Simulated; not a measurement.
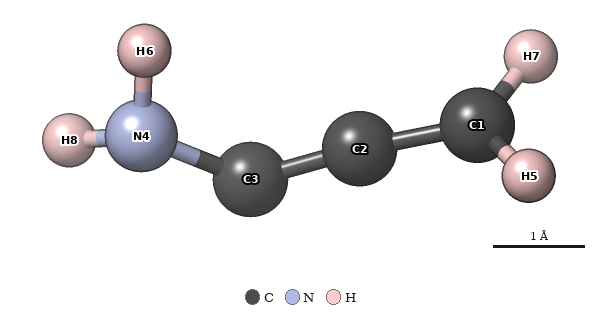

Fig. 1: The structure as given in the input (ball-and-stick view, seen at a tilt; atoms are numbered from 1 in the order of the input). Bond lengths as drawn: C–C 1.30 to 1.36 Å, C–H 1.11 Å, C–N 1.42 Å and H–N 1.02 to 1.04 Å.

## Geometry relaxation of C3H4N (charge −1)

C3H4N, charge −1, computed with RKS PBE0-D4/def2-TZVPD.

Figures and captions count atoms from 1; the log counts them from 0 in places.

## Input
```yaml
crystal:
  periodic: [false, false, false]
  atoms:
    - {symbol: C, position_ang: [-0.124796, 1.137004, -0.399984]}
    - {symbol: C, position_ang: [-0.186037, -0.205491, -0.220658]}
    - {symbol: C, position_ang: [-0.344680, -1.493307, -0.129539]}
    - {symbol: N, position_ang: [0.508621, -2.404857, 0.537631]}
    - {symbol: H, position_ang: [0.420423, 1.601349, -1.247776]}
    - {symbol: H, position_ang: [1.081584, -2.022673, 1.311688]}
    - {symbol: H, position_ang: [-0.643515, 1.855657, 0.267763]}
    - {symbol: H, position_ang: [0.040541, -3.255866, 0.848647]}
basis:
  gaussian: {orbitals: def2-TZVPD}
total_charge: -1
hamiltonian: {xc: pbe0, dispersion: d4}
relax: {f_tol: 0.005, max_steps: 200}
```

Launched with:
```bash
dft run in.yaml --threads 2 --pin off --events-out ev --progress --plain --max-ram 4352MiB
```

## What the program printed
```
Functional definition: PBE0
  name "PBE0"
  cite "Adamo & Barone, J. Chem. Phys. 110, 6158 (1999) doi:10.1063/1.478522"
  cite "Perdew, Burke & Ernzerhof, Phys. Rev. Lett. 77, 3865 (1996) doi:10.1103/PhysRevLett.77.3865"
  parent pbe
  parameter a = 0.25
  parameter kappa = 0.804
  parameter beta = 0.06672455060314922
  exchange = (1 - a)*pbe_x(kappa = kappa, mu = beta*pi^2/3) + a*exact_x
  correlation = pbe_c(beta = beta)
905 factors; their error is unknown
mean field evaluation 1: about -4655.5885 eV, gradient 4.0e1 eV
mean field evaluation 2: about -4649.6198 eV, gradient 5.7e1 eV
mean field evaluation 4: about -4659.4909 eV, gradient 7.5e0 eV
mean field evaluation 8: about -4659.6287 eV, gradient 4.6e-1 eV
mean field evaluation 16: about -4659.6290 eV, gradient 3.5e-5 eV
mean field -4659.62904161 eV, -171.2382088693 hartree, gradient 3.5e-5 eV, S^2 0.000000; 0 other end points of the search recorded, 0 dependent functions left out
the calculation of the forces begins
reference -4659.62907705 eV, -171.2382101714 hartree; 15, 15 occupied and 169, 169 virtual orbitals, 905 factors
relax step   1: F+E_penalty+E_count = -4659.74238545 eV  Δ(F+E_penalty+E_count) = +0.000e0 eV  max|allowed force component| = 9.197e-1 eV/Å  Δτ_max = 0.0000 Å  (31 SCF iters, accepted)
these checks for a lower state are left out or cut short: starts, cluster_reference, orbital_swaps, neighbouring_geometries, increment
905 factors; their error is unknown
mean field -4659.66882931 eV, -171.2396710400 hartree, gradient 1.9e-5 eV, S^2 0.000000; 0 other end points of the search recorded, 0 dependent functions left out
[... from here on the field's lines of each further geometry are left out, up to the last ...]
relax step   2: F+E_penalty+E_count = -4659.78297025 eV  Δ(F+E_penalty+E_count) = -4.058e-2 eV  max|allowed force component| = 2.142e-1 eV/Å  Δτ_max = 0.0366 Å  (35 SCF iters, accepted)
relax step   3: F+E_penalty+E_count = -4659.78472183 eV  Δ(F+E_penalty+E_count) = -1.752e-3 eV  max|allowed force component| = 6.035e-2 eV/Å  Δτ_max = 0.0159 Å  (35 SCF iters, accepted)
relax step   4: F+E_penalty+E_count = -4659.78268809 eV  Δ(F+E_penalty+E_count) = +2.034e-3 eV  max|allowed force component| = 1.748e-1 eV/Å  Δτ_max = 0.0259 Å  (34 SCF iters, rejected (line search))
relax step   5: F+E_penalty+E_count = -4659.78558099 eV  Δ(F+E_penalty+E_count) = -8.592e-4 eV  max|allowed force component| = 3.734e-2 eV/Å  Δτ_max = 0.0126 Å  (36 SCF iters, accepted)
relax step   6: F+E_penalty+E_count = -4659.78364950 eV  Δ(F+E_penalty+E_count) = +1.931e-3 eV  max|allowed force component| = 7.830e-2 eV/Å  Δτ_max = 0.0296 Å  (36 SCF iters, rejected (line search))
relax step   7: F+E_penalty+E_count = -4659.78570535 eV  Δ(F+E_penalty+E_count) = -1.244e-4 eV  max|allowed force component| = 1.438e-2 eV/Å  Δτ_max = 0.0046 Å  (38 SCF iters, accepted)
relax step   8: F+E_penalty+E_count = -4659.78573081 eV  Δ(F+E_penalty+E_count) = -2.546e-5 eV  max|allowed force component| = 8.940e-3 eV/Å  Δτ_max = 0.0018 Å  (37 SCF iters, accepted)
relax step   9: F+E_penalty+E_count = -4659.78575449 eV  Δ(F+E_penalty+E_count) = -2.369e-5 eV  max|allowed force component| = 2.902e-2 eV/Å  Δτ_max = 0.0037 Å  (37 SCF iters, accepted)
relax step  10: F+E_penalty+E_count = -4659.78576316 eV  Δ(F+E_penalty+E_count) = -8.662e-6 eV  max|allowed force component| = 1.668e-2 eV/Å  Δτ_max = 0.0010 Å  (38 SCF iters, accepted)
relax step  11: F+E_penalty+E_count = -4659.78576215 eV  Δ(F+E_penalty+E_count) = +1.006e-6 eV  max|allowed force component| = 2.038e-2 eV/Å  Δτ_max = 0.0012 Å  (37 SCF iters, rejected (line search))
relax step  12: F+E_penalty+E_count = -4659.78576855 eV  Δ(F+E_penalty+E_count) = -5.389e-6 eV  max|allowed force component| = 5.700e-3 eV/Å  Δτ_max = 0.0006 Å  (37 SCF iters, accepted)
relax step  13: F+E_penalty+E_count = -4659.78576784 eV  Δ(F+E_penalty+E_count) = +7.005e-7 eV  max|allowed force component| = 6.701e-3 eV/Å  Δτ_max = 0.0021 Å  (37 SCF iters, rejected (line search))
the calculation of the forces begins
reference -4659.67147433 eV, -171.2397682430 hartree; 15, 15 occupied and 169, 169 virtual orbitals, 905 factors
relax step  14: F+E_penalty+E_count = -4659.78576946 eV  Δ(F+E_penalty+E_count) = -9.162e-7 eV  max|allowed force component| = 2.243e-3 eV/Å  Δτ_max = 0.0011 Å  (37 SCF iters, accepted)
905 factors; their error is unknown
mean field evaluation 128: about -4659.6714 eV, gradient 7.3e-3 eV
```

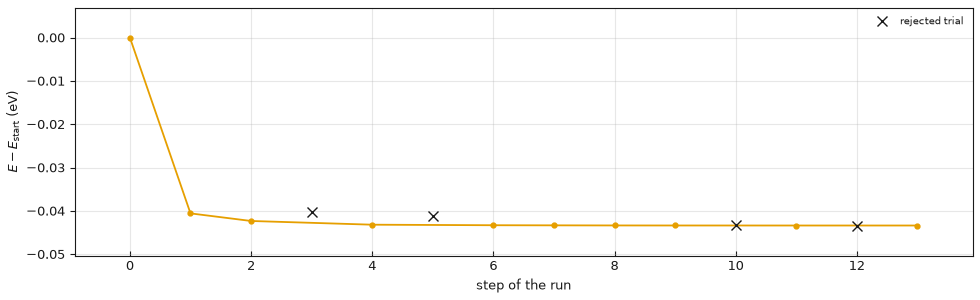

Fig. 2: Progress of the relaxation, step by step (the first geometry is step 0 here and step 1 in the log).

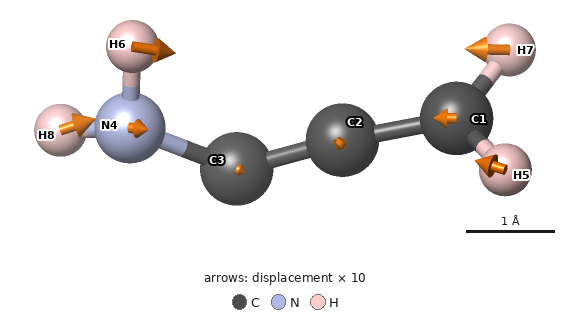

Fig. 3: The starting structure with the displacements as orange arrows, magnified 10 times (ball-and-stick view, seen on its broad side). The two geometries are laid on each other by the best rigid fit. Over 13 geometry steps the energy falls by 0.043 eV. Largest force component: 0.92 eV/Å at the start, 0.0022 eV/Å at the end. The line search rejected the trial steps at points 3, 5, 10, 12 (counted from 0) and went back. The largest moves after the best rigid fit, 0.053 Å, are those of H6 and H7. By element the largest moves are H 0.053 Å, C 0.027 Å, N 0.024 Å. Distances before and after: C2–C3 1.301 → 1.281 Å, C1–H5 1.110 → 1.092 Å, C1–C2 1.356 → 1.340 Å, N4–H6 1.036 → 1.021 Å. (Atoms are counted from 1 in the order of the input.)

```
mean field -4659.67143898 eV, -171.2397669438 hartree, gradient 1.8e-5 eV, S^2 0.000000; 1 other end points of the search recorded, 0 dependent functions left out
the calculation of the forces begins
reference -4659.67147433 eV, -171.2397682430 hartree; 15, 15 occupied and 169, 169 virtual orbitals, 905 factors
Total energy: -4659.78580481 eV, -171.2439698106 hartree
Atom 0 at    -0.119834     1.111627    -0.392143 Å, force     0.000039    -0.000529     0.000631 eV/Å
Atom 1 at    -0.189620    -0.216792    -0.228498 Å, force     0.000022     0.001688    -0.000244 eV/Å
Atom 2 at    -0.345449    -1.485300    -0.136585 Å, force     0.000787    -0.002223    -0.002243 eV/Å
Atom 3 at     0.514667    -2.383693     0.527375 Å, force    -0.001592     0.001102     0.001095 eV/Å
Atom 4 at     0.417058     1.569581    -1.225544 Å, force    -0.000922     0.000198    -0.000540 eV/Å
Atom 5 at     1.055778    -1.980621     1.293426 Å, force     0.000001    -0.000144     0.000301 eV/Å
Atom 6 at    -0.621895     1.809571     0.281065 Å, force     0.001016     0.000057     0.000667 eV/Å
Atom 7 at     0.041436    -3.212558     0.848676 Å, force     0.000649    -0.000149     0.000333 eV/Å
Dipole moment:     0.288858    -0.180661     0.486316 e Å
```

## Trajectory as extended XYZ (Å, eV, eV/Å), 14 frames, from step=1 to step=14
```
8
Properties=species:S:1:pos:R:3:forces:R:3 step=1 energy=-4659.74238
C    -0.1248    1.1370   -0.4000   -0.0234  -0.2734   0.0137
C    -0.1860   -0.2055   -0.2207   -0.0354  -0.3226   0.0234
C    -0.3447   -1.4933   -0.1295    0.2535   0.9197   0.0908
N     0.5086   -2.4049    0.5376    0.0106  -0.0008   0.4026
H     0.4204    1.6013   -1.2478   -0.2656  -0.2747   0.4195
H     1.0816   -2.0227    1.3117   -0.3792  -0.1660  -0.4486
H    -0.6435    1.8557    0.2678    0.2503  -0.4098  -0.3120
H     0.0405   -3.2559    0.8486    0.1892   0.5276  -0.1894
8
Properties=species:S:1:pos:R:3:forces:R:3 step=2 energy=-4659.78297
C    -0.1238    1.1166   -0.3952    0.0249   0.0317   0.0101
C    -0.1861   -0.2130   -0.2209   -0.0607  -0.0574  -0.0403
C    -0.3450   -1.4857   -0.1343    0.0659   0.2142   0.0390
N     0.5119   -2.3862    0.5292    0.0510  -0.0850   0.1694
H     0.4182    1.5750   -1.2317   -0.0781  -0.0794   0.1178
H     1.0642   -1.9960    1.3000   -0.1151  -0.0211  -0.1493
H    -0.6285    1.8231    0.2753    0.0687  -0.1186  -0.0897
H     0.0412   -3.2220    0.8454    0.0435   0.1156  -0.0571
8
Properties=species:S:1:pos:R:3:forces:R:3 step=3 energy=-4659.78472
C    -0.1109    1.1145   -0.3862   -0.0332   0.0437  -0.0362
C    -0.1799   -0.2127   -0.2183   -0.0469  -0.0302  -0.0384
C    -0.3413   -1.4817   -0.1345    0.0202   0.0387   0.0337
N     0.5128   -2.3846    0.5283    0.0342  -0.0603   0.0261
H     0.4054    1.5696   -1.2345    0.0265  -0.0059   0.0202
H     1.0562   -1.9923    1.2984   -0.0086   0.0219  -0.0158
H    -0.6293    1.8148    0.2723    0.0169  -0.0046   0.0196
H     0.0391   -3.2159    0.8423   -0.0090  -0.0032  -0.0093
8
Properties=species:S:1:pos:R:3:forces:R:3 step=4 energy=-4659.78269 accepted=F
C    -0.1140    1.1160   -0.3892   -0.0520   0.0030  -0.0426
C    -0.1955   -0.2111   -0.2232    0.0335  -0.0668   0.1267
C    -0.3534   -1.4771   -0.1120   -0.0011   0.0115  -0.1748
N     0.5173   -2.3812    0.5261   -0.0212   0.0211   0.0519
H     0.4183    1.5597   -1.2320   -0.0077   0.0371  -0.0235
H     1.0516   -1.9921    1.3035    0.0359   0.0096   0.0061
H    -0.6265    1.8206    0.2685    0.0345   0.0110   0.0280
H     0.0544   -3.2229    0.8261   -0.0220  -0.0264   0.0283
8
Properties=species:S:1:pos:R:3:forces:R:3 step=5 energy=-4659.78558
C    -0.1212    1.1130   -0.3933    0.0152   0.0373  -0.0014
C    -0.1864   -0.2142   -0.2241   -0.0213  -0.0273  -0.0106
C    -0.3419   -1.4828   -0.1340   -0.0128   0.0063   0.0039
N     0.5146   -2.3831    0.5290    0.0201  -0.0308  -0.0034
H     0.4113    1.5685   -1.2305    0.0095   0.0052  -0.0042
H     1.0534   -1.9876    1.2999    0.0112   0.0224   0.0071
H    -0.6201    1.8133    0.2793   -0.0098   0.0023   0.0060
H     0.0425   -3.2154    0.8415   -0.0121  -0.0155   0.0026
8
Properties=species:S:1:pos:R:3:forces:R:3 step=6 energy=-4659.78365 accepted=F
C    -0.1186    1.1125   -0.3924   -0.0254  -0.0281   0.0436
C    -0.1922   -0.2152   -0.2214   -0.0027   0.0051  -0.0239
C    -0.3540   -1.4827   -0.1260    0.0500  -0.0105  -0.0783
N     0.5119   -2.3867    0.5229   -0.0310   0.0291   0.0232
H     0.4355    1.5707   -1.2136   -0.0228  -0.0171  -0.0407
H     1.0709   -1.9858    1.2764    0.0196   0.0119   0.0359
H    -0.6408    1.8094    0.2651    0.0286   0.0368   0.0396
H     0.0395   -3.2104    0.8568   -0.0163  -0.0271   0.0006
8
Properties=species:S:1:pos:R:3:forces:R:3 step=7 energy=-4659.78571
C    -0.1208    1.1133   -0.3932    0.0045   0.0101   0.0044
C    -0.1885   -0.2147   -0.2250   -0.0079  -0.0144  -0.0018
C    -0.3442   -1.4833   -0.1328   -0.0028   0.0131  -0.0118
N     0.5144   -2.3838    0.5283    0.0091  -0.0104   0.0085
H     0.4153    1.5691   -1.2284   -0.0029  -0.0016   0.0013
H     1.0557   -1.9863    1.2971    0.0018   0.0078  -0.0012
H    -0.6225    1.8133    0.2783    0.0028  -0.0035  -0.0005
H     0.0427   -3.2157    0.8435   -0.0048  -0.0011   0.0012
8
Properties=species:S:1:pos:R:3:forces:R:3 step=8 energy=-4659.78573
C    -0.1206    1.1130   -0.3930    0.0026   0.0008   0.0055
C    -0.1889   -0.2151   -0.2256   -0.0038  -0.0043  -0.0034
C    -0.3443   -1.4837   -0.1336   -0.0025   0.0044  -0.0089
N     0.5144   -2.3840    0.5282    0.0054  -0.0034   0.0036
H     0.4159    1.5693   -1.2276   -0.0020  -0.0011  -0.0005
H     1.0560   -1.9849    1.2959    0.0011   0.0034   0.0008
H    -0.6226    1.8124    0.2787    0.0017  -0.0005   0.0009
H     0.0422   -3.2151    0.8448   -0.0026   0.0006   0.0019
8
Properties=species:S:1:pos:R:3:forces:R:3 step=9 energy=-4659.78575
C    -0.1198    1.1118   -0.3920    0.0003   0.0290  -0.0044
C    -0.1894   -0.2162   -0.2276    0.0040  -0.0160   0.0038
C    -0.3443   -1.4847   -0.1362   -0.0074  -0.0123  -0.0016
N     0.5147   -2.3842    0.5276    0.0015   0.0090  -0.0008
H     0.4161    1.5695   -1.2264   -0.0022  -0.0035   0.0047
H     1.0555   -1.9817    1.2941    0.0017  -0.0023   0.0020
H    -0.6220    1.8108    0.2804    0.0031  -0.0073  -0.0026
H     0.0414   -3.2135    0.8478   -0.0011   0.0033  -0.0011
8
Properties=species:S:1:pos:R:3:forces:R:3 step=10 energy=-4659.78576
C    -0.1198    1.1120   -0.3920   -0.0011  -0.0014  -0.0003
C    -0.1894   -0.2164   -0.2279    0.0041   0.0099  -0.0002
C    -0.3445   -1.4847   -0.1364   -0.0046  -0.0167  -0.0001
N     0.5149   -2.3840    0.5274   -0.0028   0.0026  -0.0013
H     0.4163    1.5692   -1.2264   -0.0005   0.0027   0.0014
H     1.0554   -1.9814    1.2941    0.0020   0.0000   0.0023
H    -0.6220    1.8100    0.2810    0.0017   0.0007  -0.0011
H     0.0412   -3.2129    0.8480    0.0011   0.0022  -0.0007
8
Properties=species:S:1:pos:R:3:forces:R:3 step=11 energy=-4659.78576 accepted=F
C    -0.1193    1.1118   -0.3919   -0.0027  -0.0055   0.0013
C    -0.1893   -0.2166   -0.2276   -0.0020   0.0204  -0.0052
C    -0.3453   -1.4849   -0.1363    0.0013  -0.0157   0.0014
N     0.5148   -2.3834    0.5274   -0.0005  -0.0024   0.0014
H     0.4160    1.5689   -1.2267    0.0013   0.0026   0.0006
H     1.0547   -1.9809    1.2945    0.0010   0.0001  -0.0003
H    -0.6215    1.8100    0.2810    0.0020   0.0010  -0.0001
H     0.0420   -3.2131    0.8472   -0.0003  -0.0004   0.0011
8
Properties=species:S:1:pos:R:3:forces:R:3 step=12 energy=-4659.78577
C    -0.1200    1.1118   -0.3923    0.0007  -0.0010   0.0012
C    -0.1896   -0.2166   -0.2281    0.0012   0.0050  -0.0014
C    -0.3449   -1.4851   -0.1365   -0.0022  -0.0057  -0.0003
N     0.5148   -2.3837    0.5275   -0.0005   0.0009   0.0003
H     0.4164    1.5694   -1.2262   -0.0002   0.0007   0.0003
H     1.0553   -1.9811    1.2942    0.0006   0.0003   0.0001
H    -0.6214    1.8100    0.2812    0.0001  -0.0004  -0.0005
H     0.0415   -3.2129    0.8479    0.0003   0.0002   0.0002
8
Properties=species:S:1:pos:R:3:forces:R:3 step=13 energy=-4659.78577 accepted=F
C    -0.1196    1.1113   -0.3917   -0.0004  -0.0067  -0.0014
C    -0.1898   -0.2172   -0.2291   -0.0002   0.0041  -0.0013
C    -0.3455   -1.4859   -0.1380    0.0003   0.0028   0.0043
N     0.5145   -2.3835    0.5273    0.0009  -0.0014  -0.0009
H     0.4172    1.5694   -1.2251    0.0007   0.0018   0.0002
H     1.0557   -1.9795    1.2929   -0.0009   0.0013   0.0000
H    -0.6216    1.8091    0.2818   -0.0001  -0.0004   0.0003
H     0.0414   -3.2119    0.8497   -0.0003  -0.0014  -0.0011
8
Properties=species:S:1:pos:R:3:forces:R:3 step=14 energy=-4659.78577
C    -0.1198    1.1116   -0.3921    0.0000  -0.0005   0.0006
C    -0.1896   -0.2168   -0.2285    0.0000   0.0017  -0.0002
C    -0.3454   -1.4853   -0.1366    0.0008  -0.0022  -0.0022
N     0.5147   -2.3837    0.5274   -0.0016   0.0011   0.0011
H     0.4171    1.5696   -1.2255   -0.0009   0.0002  -0.0005
H     1.0558   -1.9806    1.2934    0.0000  -0.0001   0.0003
H    -0.6219    1.8096    0.2811    0.0010   0.0001   0.0007
H     0.0414   -3.2126    0.8487    0.0006  -0.0001   0.0003
```

## Summary

| quantity | value |
| --- | --- |
| outcome | converged |
| total energy | −4659.7858 eV |
| mean-field energy | −4659.6715 eV |
| dispersion energy | −0.1143 eV |
| SCF solution under orbital rotations | stable |
| largest force (length of the vector) at the end | 0.003 eV/Å |
| hardware | 2 threads of Arm Neoverse V1, 23 GiB of memory available, shared host |
| wall time | 49 s (CPU time 94 s) |
| peak memory | 0.34 GiB |
